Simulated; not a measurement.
# Magnetic order of CrIr₃ against temperature

CrIr₃, cubic, space group Pm3̄m (No. 221); a = 3.814 Å. Exchange couplings were computed with PBEsol (a plane-wave cutoff of 420 eV and 10 × 10 × 10 k-points), in the ferromagnetic state. A classical Heisenberg model with these couplings (pairs out to 9.3 Å, 512 spins in a periodic cell) was then sampled by Monte Carlo. The order parameter is 1 when all spins follow the pattern of the state that the couplings come from.

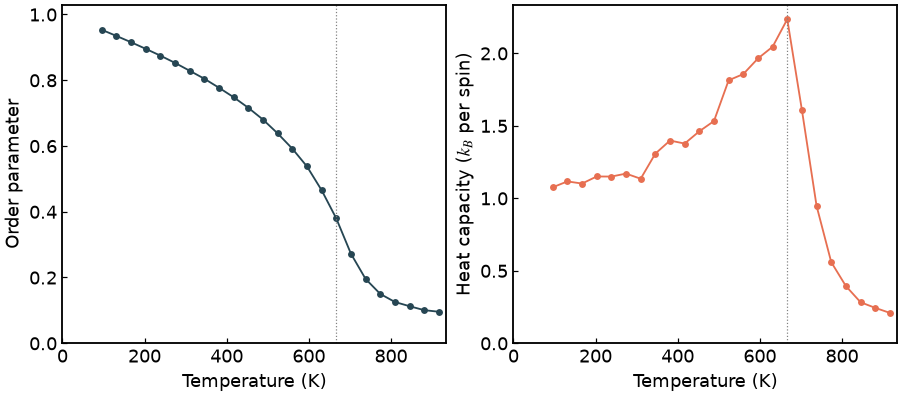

The heat capacity is highest at 667 K, and the order parameter falls through one half at 614 K. Mean-field theory with the same couplings gives 797 K, 20 % more: it leaves out fluctuations, and the small cell moves the peak down by a few per cent too. Whether the real crystal orders in this way isn't compared here. The cell is a computed one from the Materials Project, not a measured one.

Measured cost: 98 s on 4 threads of Intel Xeon Platinum 8488C (Sapphire Rapids), shared host (SCF, exchange couplings and bands, from a saved state, PBEsol, spin-polarised, CrIr3, 4 atoms, k-mesh 10×10×10, cutoff 420 eV). The earlier runs whose files it reads are not counted.
